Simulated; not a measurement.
## Band gap of Lu2CCl2 (layers cut from the bulk crystal) from density functionals to GW

Aim: the gap of Lu2CCl2 (layers cut from the bulk crystal) at several levels of theory on one structure, with the time that each takes.

Main program and level: unnamed code; density functionals, hybrids and G0W0, plane waves, PAW.

In doubt: one-shot GW on d or f shells is unsure (step 6), so the values of those runs are not to be relied on.

## 1. Set-up

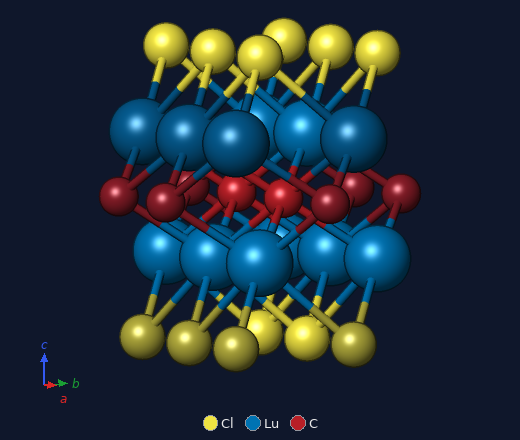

The starting structure, seen from the side, with the c axis up (chlorine yellow, lutetium blue, carbon red). 2×1×1 cells are drawn. Some periodic images of atoms are drawn too.

The cell holds 5 atoms: 2 Cl, 2 Lu and 1 C. Cell: a = 3.531 Å, b = 3.531 Å, c = 35.200 Å, α = 90.0°, β = 90.0°, γ = 120.0°. It derives from Lu2CCl2. Vacuum lies along c.

Coordinates:

```cif
data_structure
_symmetry_space_group_name_H-M 'P 1'
_symmetry_Int_Tables_number 1
_cell_length_a 3.5308
_cell_length_b 3.5308
_cell_length_c 35.2000
_cell_angle_alpha 90.000
_cell_angle_beta 90.000
_cell_angle_gamma 120.000
_cell_volume 380.04
loop_
_atom_site_label
_atom_site_type_symbol
_atom_site_fract_x
_atom_site_fract_y
_atom_site_fract_z
_atom_site_occupancy
Cl1 Cl 0.27621 0.72379 0.41479 1
Lu2 Lu 0.94287 0.05713 0.46356 1
C3 C 0.60954 0.39046 0.50000 1
Lu4 Lu 0.27621 0.72379 0.53644 1
Cl5 Cl 0.94287 0.05713 0.58521 1
```

The structure was relaxed with PBEsol-D3(BJ). At the settings of the band run the largest force is still 0.06 eV/Å. The runs that relaxed it are not among those shown. Spin-orbit coupling is left out unless a step names it. The default PAW set here is soft_2. Its files were made with PBE. The Coulomb interaction is cut off across the vacuum.

## 2. PBEsol on the 6×6×1 mesh

Levels along a band path and on the mesh show where this functional puts the band edges.

This step: DFT, PBEsol, plane waves, PAW.

File input.yaml:

```yaml
crystal:
  lattice:
    - [3.5308224587, 0.0, 0.0]
    - [-1.7654112294, 3.0577819455, 0.0]
    - [0.0, 0.0, 35.2]
  atoms:
    - { symbol: Cl, position: [0.2762067727, 0.7237932273, 0.4147911811] }
    - { symbol: Lu, position: [0.9428734393, 0.0571265607, 0.4635571155] }
    - { symbol: C, position: [0.609540106, 0.390459894, 0.5] }
    - { symbol: Lu, position: [0.2762067727, 0.7237932273, 0.5364428845] }
    - { symbol: Cl, position: [0.9428734393, 0.0571265607, 0.5852088189] }
  periodic: [true, true, false]
kpoints:
  mp_grid: { grid: [6, 6, 1] }
  band_path:
    path:
      - [0, 0, 0]
      - [0.5, 0, 0]
      - [0.3333333333333, 0.3333333333333, 0]
      - [0, 0, 0]
    npoints: 10
hamiltonian:
  xc: pbesol
scf:
  occupations: { method: fermi_dirac, width: 0.02 }
  n_extra_bands: 5
output:
  eigenvalues: true
  forces: true
  stress: true
  write_density: true
  write_potential: true
  elf: true
  volumetric_format: npy
```

On the command line:

```console
dft run input.yaml --threads 4 --pin off --max-ram 17510MiB --backend cpu --events-out ev --progress --plain --runs-dir out
```

Numbers of over 12 decimals in the logs are rounded to 6 here.

Output:

```text
scf.n_extra_bands = 5 over 34 filled bands (N_el = 68.0): the run solves 39 bands
Engine: dft, aarch64-unknown-linux-gnu
Pseudopotentials: kind: paw
Pseudopotential: Cl, paw, valence charge 7, recommended cutoff 420 eV (normal), Cl.paw
Pseudopotential: Lu, paw, valence charge 25, recommended cutoff 420 eV (normal), Lu.paw
Pseudopotential: C, paw, valence charge 4, recommended cutoff 420 eV (normal), C.paw
Functional definition: PBEsol
  exchange = pbesol_x
  correlation = pbesol_c
Crystal: 5 atoms, lattice volume = 380.036 Å³
Basis set: ecut = 420 eV, 7383 PW (Γ), exchange–correlation on 48×48×480 points (8 copies of the dense FFT grid, shifted against one another)
Bands: 39, of which v1, the nominal top of the filled ones, is band 34 counted from 1 (33 counted from 0)
Symmetry: 12 space group operations
Space group: P-3m1 (ITA 164), of the structure as read, at distance tolerance 7.2e-5 Å
k-points: 7 of 36
Non-local potential: Cl, projectors of the file, l = 0: 2, l = 1: 2, l = 2: 2
Non-local potential: Lu, projectors of the file, l = 0: 3, l = 1: 2, l = 2: 2, l = 3: 3
Non-local potential: C, projectors of the file, l = 0: 2, l = 1: 2, l = 2: 1
PAW form: soft (Blöchl's): semilocal exchange-correlation on the pseudo side does not see the compensation charge
PAW frozen core: Cl, regenerated for the run's functional, and the local potential with it (the file was generated under x = pbe(κ = 0.804, μ = 0.219515), c = pbe(β = 0.066725))
PAW frozen core: Lu, regenerated for the run's functional, and the local potential with it (the file was generated under x = pbe(κ = 0.804, μ = 0.219515), c = pbe(β = 0.066725))
PAW frozen core: C, regenerated for the run's functional, and the local potential with it (the file was generated under x = pbe(κ = 0.804, μ = 0.219515), c = pbe(β = 0.066725))
PAW one-centre angular grid: Cl, 110 points (default); XC on 64 Gauss nodes
PAW one-centre angular grid: Lu, 590 points (default); XC on 64 Gauss nodes
PAW one-centre angular grid: C, 110 points (default); XC on 64 Gauss nodes
Initial density: superposition of atomic densities (neutral atoms: chi_scale 0, normalization atom), corrected by the library's trained network
Initial wavefunctions: pseudopotential atomic-orbital guess
Functional: x = pbesol(κ = 0.804, μ = 0.123457), c = pbesol(β = 0.046)
SCF iter   1: F=—  HF=-31599.138346 eV  |F-HF|=—  |Δ(HF+E_count)|=         —  Δρ=2.84e-3  dr2=4.99e-2  ethr=1.77e-3  ⟨swp⟩=13.6  Hψ=1889  notcnv=0
preconditioner: auto → Resta (q_TF=auto, 2.048 Å⁻¹)  ε∞=2.5  [insulator: Δε(μ)=0.689 eV  Ē_g=12.614 eV  σ=0.020 eV  W_gap=1.00  n_scr=22 (ndim 8)  ℏωp=15.2 eV  f_vac=0.743  D(μ)=0.00/eV (n_scr^D=0)  ε∞_Penn≈2.5  vacuum switching on, ρ_ref=1.2e-2 e/Å³]
SCF iter   2: F=—  HF=-31599.126498 eV  |F-HF|=—  |Δ(HF+E_count)|=   1.18e-2  Δρ=8.67e-4  dr2=2.13e-3  ethr=7.33e-5  ⟨swp⟩=4.7  Hψ=777  notcnv=0  defer=6
SCF iter   3: F=—  HF=-31599.126591 eV  |F-HF|=—  |Δ(HF+E_count)|=   9.30e-5  Δρ=4.18e-4  dr2=4.57e-4  ethr=3.14e-6  ⟨swp⟩=3.1  Hψ=707  notcnv=0  defer=6
SCF iter   4: F=—  HF=-31599.126664 eV  |F-HF|=—  |Δ(HF+E_count)|=   7.26e-5  Δρ=2.11e-4  dr2=1.43e-4  ethr=6.71e-7  ⟨swp⟩=3.4  Hψ=715  notcnv=0  defer=6
SCF iter   5: F=—  HF=-31599.126646 eV  |F-HF|=—  |Δ(HF+E_count)|=   1.74e-5  Δρ=6.69e-5  dr2=1.17e-5  ethr=2.10e-7  ⟨swp⟩=3.6  Hψ=690  notcnv=0  defer=6
SCF iter   6: F=—  HF=-31599.126764 eV  |F-HF|=—  |Δ(HF+E_count)|=   1.18e-4  Δρ=2.17e-5  dr2=2.22e-6  ethr=1.72e-8  ⟨swp⟩=3.0  Hψ=644  notcnv=0  defer=6
SCF iter   7: F=—  HF=-31599.126765 eV  |F-HF|=—  |Δ(HF+E_count)|=   5.90e-7  Δρ=9.02e-6  dr2=2.84e-7  ethr=3.26e-9  ⟨swp⟩=3.0  Hψ=628  notcnv=0  defer=6
SCF iter   8: F=-31599.126765 eV  HF=-31599.126765 eV  |F-HF|=3.39e-8  |Δ(HF+E_count)|=   3.64e-7  Δρ=2.45e-6  dr2=1.50e-8  ethr=1.47e-10  ⟨swp⟩=27.1  Hψ=3626  notcnv=0
SCF 1 converged in 8 iterations: F = -31599.126765 eV  dr2 = 1.50e-8
[...]
NSCF: frozen V_eff on 31 k-points
SCF converged after 8 iterations
Free energy (F): -31599.126765 eV
Harris-Foulkes:  -31599.126765 eV  (|F-HF|=3.39e-8)
Internal energy: -31599.126765 eV  (E = F + TS)
E sigma→0 (E₀):  -31599.126765 eV
Fermi energy:    -5.256419 eV
--- Per-component energies (eV) ---
  E_band       = -1130.718300
  E_kinetic    = 1255.691147
  E_local      = -274363.542926  (includes V_loc(G=0)·N_el)
  E_nonlocal   = 1246.134780
  E_hartree    = 135428.169164
  E_xc         = -696.909837
  E_vxc        = -822.779849  (∫ρ·V_xc dr)
  E_paw        = -15888.988491  (= ΣΔE_a)
  E_vpaw       = 697.443923  (= ΣTr[D̂ρ^β])
  E_aug_tail   = 0.000247  (compensation charges beyond the density's cutoff)
  E_ewald      = 121417.756850
  E_core_change = 2.562300  (= ΣΔE_core)
  E_smearing   = -0.000000  (= −TS)
  E_closure    = -0.000000  (closes the sum)
  Σ components = -31599.126765   (vs F -31599.126765, Δ=0.00e0)
--- Forces (eV/Å), atoms counted from 1 ---
  atom   1  Cl     0.00000000    -0.00000000    -0.05948427
  atom   2  Lu    -0.00000000     0.00000000    -0.04691324
  atom   3  C     -0.00000000    -0.00000000     0.00000000
  atom   4  Lu     0.00000000    -0.00000000     0.04691324
  atom   5  Cl    -0.00000000     0.00000000     0.05948427
  max |Σ_I F_I| component: 4.63e-18 eV/Å
--- 2D stress c σ (N/m, compression-positive) ---
        1.590081      -0.000000       0.000000
       -0.000000       1.590081       0.000000
        0.000000       0.000000       0.000000
  P = ½ c Tr σ = 1.5901 N/m
--- Band table (eV; the first three rows and the last of 7) ---
  k-point 0: bands = [... 30 lower, -8.2088, -6.7946, -5.6290, -5.6290, -2.3919, -2.3919, -2.2119, -1.4604, ... 1 higher]
  k-point 1: bands = [... 30 lower, -8.3164, -6.6725, -6.3304, -5.7479, -3.3134, -1.9366, -1.7862, -0.9254, ... 1 higher]
  k-point 2: bands = [... 30 lower, -8.5158, -7.0624, -6.4845, -5.7854, -4.4351, -1.3221, -0.9273, -0.3470, ... 1 higher]
  k-point 6: bands = [... 30 lower, -8.8665, -7.1246, -7.1246, -6.1316, -2.0393, -1.6064, -1.6064, -0.1169, ... 1 higher]
```

Wall time 5.6 s (4 threads of Arm Neoverse V2, shared host); peak memory 0.77 GiB.

This step gave:

```
filled bands                    : 34
gap                             : 0.7531 eV
valence top at                  : Γ
conduction bottom at            : M
least direct gap                : 0.8826 eV
cell height                     : 35.2 Å
thickness between outer atoms   : 5.999 Å
ionisation potential (top face) : 5.629 eV
electron affinity (top face)    : 4.876 eV
```

Over mesh and path the gap is 0.753 eV, from k = Γ to k = (0.500, 0.000, 0.000). The least direct gap found is 0.883 eV, at k = (0.500, 0.000, 0.000).

## 3. PBEsol+SOC on the 9×9×1 mesh

This run has two-component orbitals with spin-orbit coupling.

This step: DFT, PBEsol with spin-orbit coupling, plane waves, PAW.

input.yaml: that of step 2 with these lines changed.

```diff
@@ -13,3 +13,3 @@
 kpoints:
-  mp_grid: { grid: [6, 6, 1] }
+  mp_grid: { grid: [9, 9, 1] }
   band_path:
@@ -25,3 +25,6 @@
   occupations: { method: fermi_dirac, width: 0.02 }
-  n_extra_bands: 5
+  n_extra_bands: 10
+magnetization:
+  noncollinear: true
+  spin_orbit: true
 output:
@@ -30,5 +33 @@
   stress: true
-  write_density: true
-  write_potential: true
-  elf: true
-  volumetric_format: npy
```

Output:

```text
[...]
non-collinear run that drives no moment, with spin-orbit: no starting moment large enough to seed its density (crystal.atoms[].spin), no starting occupations that ask for one, no magnetisation constraint and no magnetic field, so the semilocal B_xc is pinned to zero
Crystal: 5 atoms, lattice volume = 380.036 Å³
Basis set: ecut = 420 eV, 7383 PW (Γ), exchange–correlation on 48×48×480 points (8 copies of the dense FFT grid, shifted against one another)
Bands: 78, of which v1, the nominal top of the filled ones, is band 68 counted from 1 (67 counted from 0)
Symmetry: 12 space group operations + 12 with time reversal
[...]
k-points: 12 of 81
Projection manifold: j_resolved (fully-relativistic pseudo-atomic orbitals)
[...]
atom   1  Cl     0.00000000    -0.00000000    -0.03259804
  atom   2  Lu    -0.00000000     0.00000000    -0.04981074
  atom   3  C     -0.00000000     0.00000000     0.00000000
  atom   4  Lu     0.00000000    -0.00000000     0.04981074
  atom   5  Cl    -0.00000000     0.00000000     0.03259804
  max |Σ_I F_I| component: 1.39e-17 eV/Å
--- 2D stress c σ (N/m, compression-positive) ---
        1.190335       0.000000       0.000000
        0.000000       1.190335       0.000000
        0.000000       0.000000       0.000000
  P = ½ c Tr σ = 1.1903 N/m
--- Band table (eV; the first three rows and the last of 12) ---
  k-point 0: bands = [... 64 lower, -5.6303, -5.6303, -5.6103, -5.6103, -2.4494, -2.4494, -2.4040, -2.4040, ... 6 higher]
  k-point 1: bands = [... 64 lower, -6.0113, -6.0113, -5.6879, -5.6879, -2.9024, -2.9024, -2.1722, -2.1722, ... 6 higher]
  k-point 2: bands = [... 64 lower, -6.5381, -6.5381, -5.7712, -5.7712, -3.7311, -3.7311, -1.7940, -1.7940, ... 6 higher]
  k-point 11: bands = [... 64 lower, -7.0346, -7.0346, -6.1187, -6.1187, -2.0412, -2.0412, -1.6579, -1.6579, ... 6 higher]
[key lines of the parts left out:]
SCF converged after 10 iterations
Magnetization: |M| = 0.0000 μB,  M = (+0.0000, +0.0000, +0.0000) μB
Free energy (F): -31632.688314 eV
Fermi energy:    -5.229394 eV
```

Run time: 93 s. Hardware: 4 threads; peak memory 2.1 GiB; 6 min of CPU time.

Numbers from this step:

```
filled bands                    : 68
gap                             : 0.7380 eV
valence top at                  : Γ
conduction bottom at            : M
least direct gap                : 0.8552 eV
cell height                     : 35.2 Å
thickness between outer atoms   : 5.999 Å
ionisation potential (top face) : 5.610 eV
electron affinity (top face)    : 4.872 eV
```

Over mesh and path the gap is 0.738 eV, from k = Γ to k = (0.500, 0.000, 0.000). The least direct gap found is 0.855 eV, at k = (0.500, 0.000, 0.000). On the 9×9×1 mesh alone the same run gives 0.789 eV, so that mesh misses an edge of PBEsol+SOC: 0.789 − 0.738 = +0.051 eV. PBEsol+SOC against PBEsol: 0.738 − 0.753 = −0.015 eV. The runs also differ in mesh (6×6×1 and 9×9×1), so how much of this comes from spin-orbit coupling alone is not known.

## 4. HSE06 on the 6×6×1 mesh

HSE06 mixes in a quarter of exact exchange at short range.

This step: DFT, HSE06, plane waves, PAW.

File input.yaml:

```yaml
crystal:
  lattice:
    - [3.5308224587, 0.0, 0.0]
    - [-1.7654112294, 3.0577819455, 0.0]
    - [0.0, 0.0, 35.2]
  atoms:
    - { symbol: Cl, position: [0.2762067727, 0.7237932273, 0.4147911811] }
    - { symbol: Lu, position: [0.9428734393, 0.0571265607, 0.4635571155] }
    - { symbol: C, position: [0.609540106, 0.390459894, 0.5] }
    - { symbol: Lu, position: [0.2762067727, 0.7237932273, 0.5364428845] }
    - { symbol: Cl, position: [0.9428734393, 0.0571265607, 0.5852088189] }
  periodic: [true, true, false]
kpoints:
  mp_grid: { grid: [6, 6, 1] }
  band_path:
    path: [[0.0, 0.0, 0.0], [0.5, 0.0, 0.0], [0.3333333333, 0.3333333333, 0.0]]
    npoints: 1
hamiltonian:
  xc: hse06
scf:
  occupations: { method: fixed }
  n_extra_bands: 5
  convergence: { dr2_threshold: 1.0e-10 }
output:
  eigenvalues: true
```

Output:

```text
[...]
davidson cushion auto → on  (no smearing: the cushion is to keep the highest requested band from converging to the state above it; pin scf.eigensolver.cushion to override)
Crystal: 5 atoms, lattice volume = 380.036 Å³
Basis set: ecut = 420 eV, 7383 PW (Γ)
Bands: 39, of which v1, the nominal top of the filled ones, is band 34 counted from 1 (33 counted from 0)
Symmetry: 12 space group operations
[...]
k-points: 7 of 36
[...]
k-point 0: bands = [... 30 lower, -9.3439, -7.4924, -6.1700, -6.1700, -1.7728, -1.7728, -1.6124, -0.8330, ... 1 higher]
  k-point 1: bands = [... 30 lower, -9.4791, -7.3387, -6.9207, -6.2834, -2.8162, -1.3584, -1.1254, -0.4615, ... 1 higher]
  k-point 2: bands = [... 30 lower, -9.7382, -7.7918, -7.0888, -6.3336, -4.0418, -0.7395, -0.2514, 0.4329, ... 1 higher]
  k-point 6: bands = [... 30 lower, -10.4138, -7.8054, -7.8054, -6.7134, -1.4522, -1.0012, -1.0012, 0.6092, ... 1 higher]
  the weakly bound empty levels are not read free of the cell's end (exact_exchange)
[key lines of the parts left out:]
Free energy (F): -31883.770430 eV
Fermi energy:    -6.169989 eV
```

Elapsed: 1.8 min, on 4 threads; peak memory 6 GiB.

This step gave:

* gap: 1.653 eV
* valence top at: Γ
* conduction bottom at: M
* least direct gap: 1.798 eV
* ionisation potential (top face): 6.170 eV
* electron affinity (top face): 4.517 eV
* exact-exchange fraction: 0.25

Over mesh and listed points the gap is 1.653 eV, from k = Γ to k = (0.500, 0.000, 0.000). The least direct gap found is 1.798 eV, at k = (0.500, 0.000, 0.000). HSE06 against PBEsol: 1.653 − 0.753 = +0.900 eV, with the same mesh, files and cutoff, and both edges at the same k points.

## 5. PBE0 on the 6×6×1 mesh

PBE0 mixes in a quarter of exact exchange at all distances.

This step: DFT, PBE0, plane waves, PAW.

input.yaml: that of step 4 with these lines changed.

```diff
@@ -18,3 +18,3 @@
 hamiltonian:
-  xc: hse06
+  xc: pbe0
 scf:
@@ -22,3 +22,2 @@
   n_extra_bands: 5
-  convergence: { dr2_threshold: 1.0e-10 }
 output:
```

Output:

```text
[...]
Crystal: 5 atoms, lattice volume = 380.036 Å³
Basis set: ecut = 420 eV, 7383 PW (Γ)
Bands: 39, of which v1, the nominal top of the filled ones, is band 34 counted from 1 (33 counted from 0)
Symmetry: 12 space group operations
[...]
k-points: 7 of 36
[...]
SCF iter   1: F=—  HF=-31882.359120 eV  |F-HF|=—  |Δ(HF+E_count)|=         —  Δρ=1.91e-3  dr2=1.76e-2  ethr=1.77e-3  ⟨swp⟩=11.1  Hψ=1399  notcnv=0
[...]
k-point 0: bands = [... 30 lower, -9.7391, -7.8775, -6.5307, -6.5307, -1.4081, -1.4081, -1.2511, -0.4902, ... 1 higher]
  k-point 1: bands = [... 30 lower, -9.8757, -7.7232, -7.3005, -6.6468, -2.4652, -0.9957, -0.7528, -0.1449, ... 1 higher]
  k-point 2: bands = [... 30 lower, -10.1378, -8.1881, -7.4741, -6.6961, -3.7101, -0.3757, 0.1198, 0.8010, ... 1 higher]
  k-point 6: bands = [... 30 lower, -10.8202, -8.2097, -8.2097, -7.0973, -1.0816, -0.6251, -0.6251, 0.9897, ... 1 higher]
  the weakly bound empty levels are not read free of the cell's end (exact_exchange)
[key lines of the parts left out:]
Free energy (F): -31879.766492 eV
Fermi energy:    -6.530746 eV
```

Elapsed: 94 s, on 4 threads; peak memory 6 GiB; 5.9 min of CPU time.

Numbers from this step:

```yaml
gap: 2.336 eV
valence_top_at: Γ
conduction_bottom_at: M
least_direct_gap: 2.479 eV
ionisation_potential_top_face: 6.531 eV
electron_affinity_top_face: 4.194 eV
exact_exchange_fraction: 0.25
```

Over mesh and listed points the gap is 2.336 eV, from k = Γ to k = (0.500, 0.000, 0.000). The least direct gap found is 2.479 eV, at k = (0.500, 0.000, 0.000). PBE0 against HSE06: 2.336 − 1.653 = +0.683 eV, with the same mesh, files and cutoff, and both edges at the same k points.

## 6. G0W0@PBEsol, 6×6×1 mesh, 452 empty bands, screening to 65 eV

G0W0 replaces the xc potential by a self-energy built once from the orbitals of the start. Levels are corrected in the window of bands that the input names, at points of the mesh.

This step: G0W0 on PBEsol, plane waves, PAW.

input.yaml: that of step 5 with these lines changed.

```diff
@@ -14,11 +14,12 @@
   mp_grid: { grid: [6, 6, 1] }
-  band_path:
-    path: [[0.0, 0.0, 0.0], [0.5, 0.0, 0.0], [0.3333333333, 0.3333333333, 0.0]]
-    npoints: 1
 hamiltonian:
-  xc: pbe0
+  xc: pbesol
 scf:
   occupations: { method: fixed }
-  n_extra_bands: 5
-output:
-  eigenvalues: true
+  convergence: { dr2_threshold: 1.0e-10 }
+gw:
+  n_empty_bands: 452
+  ecut_chi: 65.0
+  qp_bands: [v2, c2]
+  qp_kpoints: band_edges
+  screening: { model: contour_deformation }
```

Output:

```text
[...]
Crystal: 5 atoms, lattice volume = 380.036 Å³
Basis set: ecut = 420 eV, 7383 PW (Γ)
Bands: 41, of which v1, the nominal top of the filled ones, is band 34 counted from 1 (33 counted from 0)
Symmetry: 12 space group operations
[...]
k-points: 7 of 36
[...]
1    36     -1.9366    -9.2438    -4.5167   -14.3639  0.6853    -1.2695    -1.3332  root
[...]
6    33     -7.1247   -18.8729     2.8381   -15.7729  0.6257    -7.3956    -7.3866  root
     6    34     -6.1317   -18.6062     2.4225   -15.9202  0.6577    -6.4034    -6.3952  root
     6    35     -2.0393    -9.4559    -4.5849   -14.6389  0.6702    -1.4098    -1.4413  root
     6    36     -1.6065    -9.9733    -4.6771   -15.2503  0.6999    -0.9284    -1.0066  root
[key lines of the parts left out:]
SCF converged after 10 iterations
Free energy (F): -31599.126801 eV
Fermi energy:    -5.629074 eV
```

The job ended after 4 min (4 threads; peak memory 3.2 GiB).

This step gave:

```
bands summed                                    : 486
plane waves in the screening matrix             : 461
G0W0 gap over the corrected points              : 1.541 eV
k of the valence top                            : 0, 0, 0
k of the conduction bottom                      : 0, -0.5, 0
starting gap on the mesh                        : 0.7531 eV
Z at the valence top                            : 0.6669
Z at the conduction bottom                      : 0.6949
least direct G0W0 gap over the corrected points : 1.617 eV
```

Over all 7 irreducible mesh points the G0W0 gap is 1.541 eV, from k = Γ to k = (0.000, -0.500, 0.000). The PBEsol gap of this run on the mesh is 0.753 eV. The two states that bound the G0W0 gap lie that far apart at the start, so the correction of the gap is 1.541 − 0.753 = +0.788 eV.

[end of part 1 of 2]

[Paths, hosts, dates, memory and timing lines, banners, echoed tables and standing remarks are left out of the program output.]

[Logs are printed without paths, hosts, clocks, repeated set-up lines and the standing remarks that a program may print on its own settings, such as how far it seeks lower states.]

[Runs of the session that timed out or met a known fault of the program may be left out.]

[Cells called generated may have been cut or substituted from an entry of the Crystallography Open Database or the Materials Project.]

[Hosts, paths, dates, database ids (printed as entryN), source tags and the programs' standing remarks are cut or masked in the printed files.]
